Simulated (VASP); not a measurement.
# Bands of ZnS along high-symmetry lines, by element

ZnS, cubic, space group F4̄3m (No. 216); a = 5.404 Å. Computed with LDA in VASP (5 × 5 × 5 k-points). The size of the dots shows how much of each state lies on each element, as shares of the weight projected on atoms.

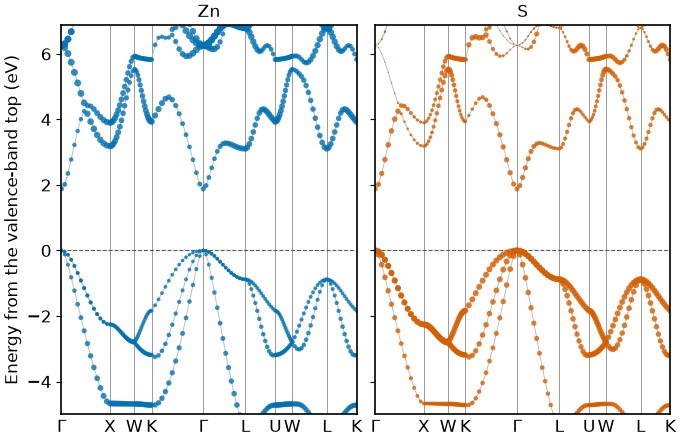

At the valence-band top, at Γ, 75 % of the weight lies on S and 25 % on Zn. At the conduction-band bottom, at Γ, 51 % of the weight lies on Zn and 49 % on S. Both band edges lie at Γ on this path. The gap is 1.88 eV and direct on this path, to within 0.01 eV. LDA as a rule gives too small a gap, so the measured one is probably larger.

Measured cost: 21 s on 4 MPI ranks of AMD EPYC 7R43 (Zen 3), shared host (VASP, SCF and bands, LDA, ZnS, 2 atoms, k-mesh 5×5×5, cutoff 400 eV).
